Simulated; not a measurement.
# Geometry relaxation of C2H4OSi

- system: C2H4OSi, SMILES C1=[SiH]OC1
- method: RKS PBE0-D4/def2-TZVP

Figures and captions count atoms from 1; the log counts them from 0 in places.

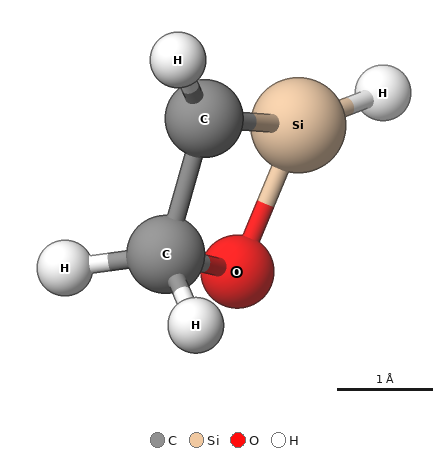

The input geometry (ball-and-stick view, seen at a tilt). Bond lengths as drawn: C–C 1.52 Å, C–H 1.07 to 1.09 Å, C–O 1.43 Å, C–Si 1.76 Å, H–Si 1.44 Å and O–Si 1.67 Å.

Summary

- outcome: converged
- total energy: −12055.7755 eV
- mean-field energy: −12055.6473 eV
- dispersion energy: −0.1281 eV
- SCF solution under orbital rotations: stable
- largest force (length of the vector) at the end: 0.001 eV/Å
- dipole moment: 1.03 D
- hardware: 2 threads of Arm Neoverse V2, 23 GiB of memory available, shared host
- wall time: 29 s (CPU time 55 s)
- peak memory: 0.3 GiB

Input file
```yaml
crystal:
  periodic: [false, false, false]
  atoms:
    - {symbol: C, position_ang: [-0.838110, 0.303900, -0.430360]}
    - {symbol: Si, position_ang: [0.194560, 1.149890, 0.713830]}
    - {symbol: O, position_ang: [1.073310, -0.265160, 0.595180]}
    - {symbol: C, position_ang: [0.146090, -0.848560, -0.329520]}
    - {symbol: H, position_ang: [-1.747390, 0.372540, -0.988300]}
    - {symbol: H, position_ang: [0.752170, 2.145900, 1.590720]}
    - {symbol: H, position_ang: [-0.255110, -1.768480, 0.103710]}
    - {symbol: H, position_ang: [0.674480, -1.090040, -1.255260]}
basis:
  gaussian: {orbitals: def2-TZVP}
hamiltonian: {xc: pbe0, dispersion: d4}
relax: {f_tol: 0.005, max_steps: 200}
```

Run as:
```bash
dft run in.yaml --threads 2 --pin off --events-out ev --progress --plain --max-ram 4352MiB
```

The program's output
```
Functional definition: PBE0
  name "PBE0"
  cite "Adamo & Barone, J. Chem. Phys. 110, 6158 (1999) doi:10.1063/1.478522"
  cite "Perdew, Burke & Ernzerhof, Phys. Rev. Lett. 77, 3865 (1996) doi:10.1103/PhysRevLett.77.3865"
  parent pbe
  parameter a = 0.25
  parameter kappa = 0.804
  parameter beta = 0.06672455060314922
  exchange = (1 - a)*pbe_x(kappa = kappa, mu = beta*pi^2/3) + a*exact_x
  correlation = pbe_c(beta = beta)
955 factors; their error is unknown
mean field evaluation 1: about -12043.8406 eV, gradient 6.9e1 eV
mean field evaluation 2: about -12004.1823 eV, gradient 1.3e2 eV
mean field evaluation 4: about -12054.6931 eV, gradient 1.8e1 eV
mean field evaluation 8: about -12055.3873 eV, gradient 1.1e-1 eV
mean field evaluation 16: about -12055.4164 eV, gradient 8.3e-4 eV
mean field -12055.41638582 eV, -443.0283807242 hartree, gradient 1.7e-5 eV, S^2 0.000000; 0 other end points of the search recorded, 0 dependent functions left out
the calculation of the forces begins
reference -12055.41641477 eV, -443.0283817881 hartree; 19, 19 occupied and 135, 135 virtual orbitals, 955 factors
relax step   1: F+E_penalty+E_count = -12055.54699883 eV  Δ(F+E_penalty+E_count) = +0.000e0 eV  max|allowed force component| = 2.500e0 eV/Å  Δτ_max = 0.0000 Å  (31 SCF iters, accepted)
these checks for a lower state are left out or cut short: starts, cluster_reference, orbital_swaps, neighbouring_geometries, increment
955 factors; their error is unknown
mean field -12055.57977184 eV, -443.0343850495 hartree, gradient 1.9e-5 eV, S^2 0.000000; 0 other end points of the search recorded, 0 dependent functions left out
the calculation of the forces begins
reference -12055.57980079 eV, -443.0343861137 hartree; 19, 19 occupied and 135, 135 virtual orbitals, 955 factors
relax step   2: F+E_penalty+E_count = -12055.70854490 eV  Δ(F+E_penalty+E_count) = -1.615e-1 eV  max|allowed force component| = 1.266e0 eV/Å  Δτ_max = 0.0584 Å  (33 SCF iters, accepted)
these checks for a lower state are left out or cut short: starts, cluster_reference, orbital_swaps, neighbouring_geometries, increment
955 factors; their error is unknown
mean field evaluation 32: about -12055.6341 eV, gradient 5.5e-3 eV
mean field -12055.63408931 eV, -443.0363811799 hartree, gradient 1.9e-5 eV, S^2 0.000000; 0 other end points of the search recorded, 0 dependent functions left out
the calculation of the forces begins
reference -12055.63411809 eV, -443.0363822374 hartree; 19, 19 occupied and 135, 135 virtual orbitals, 955 factors
relax step   3: F+E_penalty+E_count = -12055.76230030 eV  Δ(F+E_penalty+E_count) = -5.376e-2 eV  max|allowed force component| = 7.015e-1 eV/Å  Δτ_max = 0.0895 Å  (33 SCF iters, accepted)
these checks for a lower state are left out or cut short: starts, cluster_reference, orbital_swaps, neighbouring_geometries, increment
955 factors; their error is unknown
mean field -12055.64500782 eV, -443.0367824275 hartree, gradient 1.6e-5 eV, S^2 0.000000; 0 other end points of the search recorded, 0 dependent functions left out
the calculation of the forces begins
reference -12055.64503659 eV, -443.0367834850 hartree; 19, 19 occupied and 135, 135 virtual orbitals, 955 factors
relax step   4: F+E_penalty+E_count = -12055.77314083 eV  Δ(F+E_penalty+E_count) = -1.084e-2 eV  max|allowed force component| = 1.610e-1 eV/Å  Δτ_max = 0.0141 Å  (34 SCF iters, accepted)
these checks for a lower state are left out or cut short: starts, cluster_reference, orbital_swaps, neighbouring_geometries, increment
955 factors; their error is unknown
mean field -12055.64720538 eV, -443.0368631867 hartree, gradient 1.6e-5 eV, S^2 0.000000; 0 other end points of the search recorded, 0 dependent functions left out
the calculation of the forces begins
reference -12055.64723414 eV, -443.0368642433 hartree; 19, 19 occupied and 135, 135 virtual orbitals, 955 factors
relax step   5: F+E_penalty+E_count = -12055.77536590 eV  Δ(F+E_penalty+E_count) = -2.225e-3 eV  max|allowed force component| = 3.776e-2 eV/Å  Δτ_max = 0.0076 Å  (34 SCF iters, accepted)
these checks for a lower state are left out or cut short: starts, cluster_reference, orbital_swaps, neighbouring_geometries, increment
955 factors; their error is unknown
mean field -12055.64727919 eV, -443.0368658991 hartree, gradient 1.6e-5 eV, S^2 0.000000; 0 other end points of the search recorded, 0 dependent functions left out
the calculation of the forces begins
reference -12055.64730794 eV, -443.0368669557 hartree; 19, 19 occupied and 135, 135 virtual orbitals, 955 factors
relax step   6: F+E_penalty+E_count = -12055.77539538 eV  Δ(F+E_penalty+E_count) = -2.948e-5 eV  max|allowed force component| = 3.295e-2 eV/Å  Δτ_max = 0.0043 Å  (35 SCF iters, accepted)
these checks for a lower state are left out or cut short: starts, cluster_reference, orbital_swaps, neighbouring_geometries, increment
955 factors; their error is unknown
mean field -12055.64728600 eV, -443.0368661492 hartree, gradient 1.6e-5 eV, S^2 0.000000; 0 other end points of the search recorded, 0 dependent functions left out
the calculation of the forces begins
reference -12055.64731475 eV, -443.0368672059 hartree; 19, 19 occupied and 135, 135 virtual orbitals, 955 factors
relax step   7: F+E_penalty+E_count = -12055.77543053 eV  Δ(F+E_penalty+E_count) = -3.514e-5 eV  max|allowed force component| = 6.602e-3 eV/Å  Δτ_max = 0.0013 Å  (35 SCF iters, accepted)
these checks for a lower state are left out or cut short: starts, cluster_reference, orbital_swaps, neighbouring_geometries, increment
955 factors; their error is unknown
mean field evaluation 64: about -12055.6191 eV, gradient 1.5e-4 eV
mean field -12055.64729250 eV, -443.0368663883 hartree, gradient 1.6e-5 eV, S^2 0.000000; 0 other end points of the search recorded, 0 dependent functions left out
the calculation of the forces begins
reference -12055.64732126 eV, -443.0368674450 hartree; 19, 19 occupied and 135, 135 virtual orbitals, 955 factors
relax step   8: F+E_penalty+E_count = -12055.77543255 eV  Δ(F+E_penalty+E_count) = -2.028e-6 eV  max|allowed force component| = 7.212e-4 eV/Å  Δτ_max = 0.0003 Å  (34 SCF iters, accepted)
```

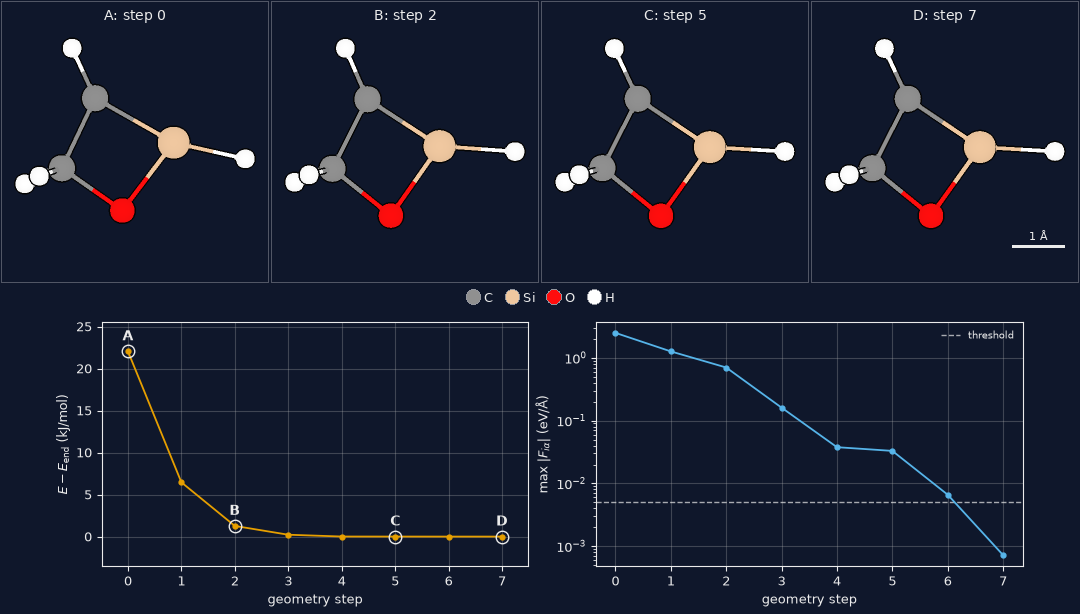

Frames of the relaxation (ball-and-stick view, seen at a tilt) above the curves, on which the letters mark them (the first geometry is step 0 here and step 1 in the log).

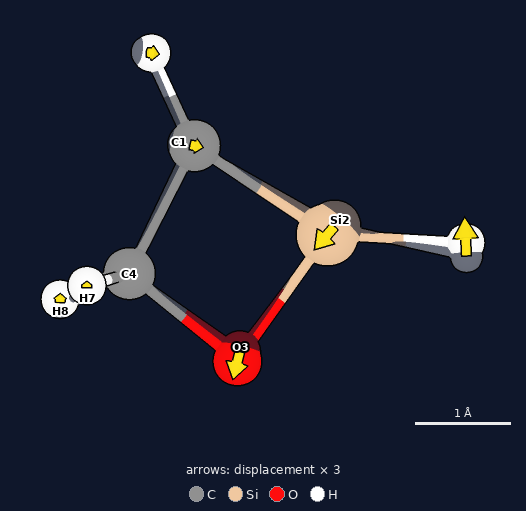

Start (faint) and end (solid) with the displacements as yellow arrows, magnified 3 times (ball-and-stick view, seen at a tilt). The two geometries are laid on each other by the best rigid fit. The energy falls by 22.0 kJ/mol in 7 geometry steps. The largest force component goes from 2.5 to 0.00072 eV/Å. H6 moves most after the best rigid fit: 0.14 Å. By element the largest moves are H 0.14 Å, Si 0.11 Å, O 0.11 Å, C 0.05 Å. Among the contacts that change: C1–Si2 1.758 → 1.690 Å, Si2–H6 1.439 → 1.477 Å, O3–C4 1.434 → 1.468 Å, Si2–O3 1.670 → 1.655 Å. Among the angles that change: C1–Si2–H6 163.1° → 149.5°, O3–Si2–H6 115.2° → 122.9°, C1–Si2–O3 81.7° → 87.6°. (Atoms are counted from 1 in the order of the input.)

```
955 factors; their error is unknown
mean field -12055.64729250 eV, -443.0368663883 hartree, gradient 1.6e-5 eV, S^2 0.000000; 1 other end points of the search recorded, 0 dependent functions left out
the calculation of the forces begins
reference -12055.64732126 eV, -443.0368674450 hartree; 19, 19 occupied and 135, 135 virtual orbitals, 955 factors
Total energy: -12055.77546131 eV, -443.0415765049 hartree
Atom 0 at    -0.823080     0.335063    -0.390678 Å, force     0.000245     0.000449     0.000093 eV/Å
Atom 1 at     0.251181     1.051630     0.699520 Å, force    -0.000170     0.000721    -0.000356 eV/Å
Atom 2 at     1.153010    -0.333986     0.615424 Å, force     0.000141    -0.000641     0.000203 eV/Å
Atom 3 at     0.146033    -0.842389    -0.324278 Å, force     0.000061     0.000535     0.000071 eV/Å
Atom 4 at    -1.727521     0.411945    -0.966604 Å, force    -0.000176    -0.000239     0.000032 eV/Å
Atom 5 at     0.632346     2.206213     1.538610 Å, force    -0.000128    -0.000430    -0.000050 eV/Å
Atom 6 at    -0.280264    -1.757825     0.097368 Å, force     0.000055    -0.000371     0.000143 eV/Å
Atom 7 at     0.648295    -1.070661    -1.269361 Å, force    -0.000026    -0.000024    -0.000136 eV/Å
Dipole moment:    -0.095315     0.190108     0.030842 e Å
```

Trajectory as extended XYZ (Å, eV, eV/Å), 8 frames, from step=1 to step=8
```
8
Properties=species:S:1:pos:R:3:forces:R:3 step=1 energy=-12055.54700
C    -0.8381    0.3039   -0.4304    0.2987   0.9371   0.7288
Si    0.1946    1.1499    0.7138   -0.6939  -2.4996  -1.7427
O     1.0733   -0.2652    0.5952    1.0474  -0.1151   0.6632
C     0.1461   -0.8486   -0.3295   -0.2099   0.8181   0.2617
H    -1.7474    0.3725   -0.9883   -0.2613   0.0552  -0.1700
H     0.7522    2.1459    1.5907   -0.0378   0.7879   0.3583
H    -0.2551   -1.7685    0.1037   -0.1226  -0.0243   0.0212
H     0.6745   -1.0900   -1.2553   -0.0205   0.0408  -0.1206
8
Properties=species:S:1:pos:R:3:forces:R:3 step=2 energy=-12055.70854
C    -0.8391    0.3069   -0.4230    0.4078   0.8264   0.7171
Si    0.2123    1.1003    0.7018   -0.2736  -1.2664  -0.8335
O     1.1172   -0.3000    0.6117    0.2460   0.1979   0.2586
C     0.1549   -0.8393   -0.3183   -0.2544   0.0143  -0.1500
H    -1.7523    0.3932   -0.9844    0.0153  -0.0752  -0.0439
H     0.7109    2.1727    1.5711   -0.1572   0.2951   0.0412
H    -0.2674   -1.7589    0.1001   -0.0037  -0.0063   0.0220
H     0.6635   -1.0750   -1.2590    0.0197   0.0142  -0.0114
8
Properties=species:S:1:pos:R:3:forces:R:3 step=3 energy=-12055.76230
C    -0.8163    0.3278   -0.3924   -0.5696  -0.0607  -0.4002
Si    0.2312    1.0526    0.6922    0.7015   0.1915   0.5523
O     1.1494   -0.3342    0.6128    0.0327   0.2012   0.1443
C     0.1553   -0.8461   -0.3194   -0.1623  -0.1292  -0.2033
H    -1.7275    0.4289   -0.9567    0.0633  -0.1196  -0.0184
H     0.6359    2.2091    1.5387   -0.1005  -0.1357  -0.1304
H    -0.2787   -1.7633    0.0950    0.0346   0.0401   0.0051
H     0.6507   -1.0750   -1.2702    0.0002   0.0123   0.0505
8
Properties=species:S:1:pos:R:3:forces:R:3 step=4 energy=-12055.77314
C    -0.8226    0.3290   -0.3945   -0.0134   0.1085   0.0466
Si    0.2440    1.0532    0.6982    0.1610  -0.0690   0.0712
O     1.1524   -0.3364    0.6178   -0.0739   0.1609   0.0189
C     0.1521   -0.8435   -0.3212   -0.1165  -0.1083  -0.1213
H    -1.7317    0.4206   -0.9619    0.0339  -0.0714  -0.0187
H     0.6353    2.2094    1.5375   -0.0349  -0.0465  -0.0418
H    -0.2799   -1.7604    0.0936    0.0280   0.0157   0.0125
H     0.6504   -1.0719   -1.2694    0.0158   0.0100   0.0325
8
Properties=species:S:1:pos:R:3:forces:R:3 step=5 energy=-12055.77537
C    -0.8226    0.3350   -0.3908    0.0060  -0.0022   0.0056
Si    0.2512    1.0518    0.7001    0.0065  -0.0378  -0.0160
O     1.1530   -0.3351    0.6153   -0.0100   0.0228   0.0059
C     0.1462   -0.8435   -0.3247   -0.0032   0.0211   0.0056
H    -1.7281    0.4150   -0.9649    0.0036  -0.0100  -0.0034
H     0.6307    2.2078    1.5375    0.0053   0.0002   0.0043
H    -0.2797   -1.7593    0.0968   -0.0034   0.0040  -0.0013
H     0.6493   -1.0716   -1.2694   -0.0048   0.0019  -0.0007
8
Properties=species:S:1:pos:R:3:forces:R:3 step=6 energy=-12055.77540
C    -0.8236    0.3351   -0.3911    0.0037   0.0060   0.0056
Si    0.2511    1.0509    0.6990   -0.0061   0.0330   0.0123
O     1.1527   -0.3340    0.6153    0.0127  -0.0018   0.0078
C     0.1458   -0.8417   -0.3241    0.0001  -0.0212  -0.0106
H    -1.7279    0.4114   -0.9671   -0.0014   0.0004  -0.0007
H     0.6331    2.2053    1.5387   -0.0028  -0.0041  -0.0039
H    -0.2798   -1.7570    0.0978   -0.0062  -0.0083  -0.0004
H     0.6486   -1.0699   -1.2686    0.0001  -0.0039  -0.0100
8
Properties=species:S:1:pos:R:3:forces:R:3 step=7 energy=-12055.77543
C    -0.8229    0.3351   -0.3908   -0.0066   0.0002  -0.0033
Si    0.2512    1.0518    0.6994    0.0004   0.0013   0.0013
O     1.1528   -0.3339    0.6155    0.0038  -0.0044  -0.0004
C     0.1460   -0.8425   -0.3244    0.0021   0.0007   0.0023
H    -1.7276    0.4119   -0.9663    0.0008   0.0000  -0.0002
H     0.6323    2.2063    1.5387   -0.0004  -0.0008  -0.0008
H    -0.2804   -1.7580    0.0974    0.0016   0.0031  -0.0023
H     0.6485   -1.0707   -1.2695   -0.0018  -0.0002   0.0034
8
Properties=species:S:1:pos:R:3:forces:R:3 step=8 energy=-12055.77543
C    -0.8231    0.3351   -0.3907    0.0002   0.0004   0.0001
Si    0.2512    1.0516    0.6995   -0.0002   0.0007  -0.0004
O     1.1530   -0.3340    0.6154    0.0001  -0.0006   0.0002
C     0.1460   -0.8424   -0.3243    0.0001   0.0005   0.0001
H    -1.7275    0.4119   -0.9666   -0.0002  -0.0002   0.0000
H     0.6323    2.2062    1.5386   -0.0001  -0.0004  -0.0001
H    -0.2803   -1.7578    0.0974    0.0001  -0.0004   0.0001
H     0.6483   -1.0707   -1.2694    0.0000   0.0000  -0.0001
```

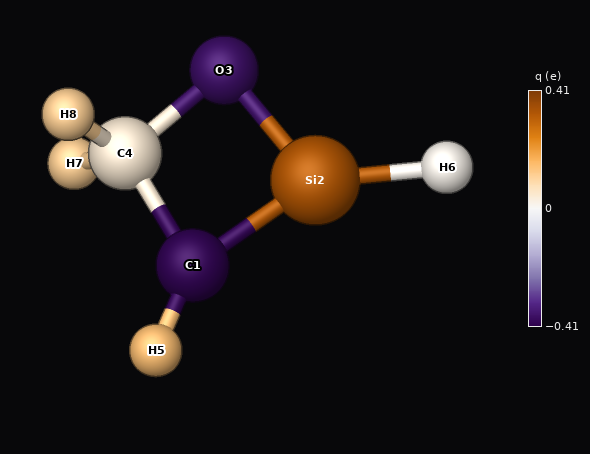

Mulliken charges, as the colour of each atom (ball-and-stick view, seen at a tilt; atoms are numbered from 1 in the order of the input). By element: C −0.39 to +0.04, Si +0.33, O −0.37 and H +0.02 to +0.15 e.
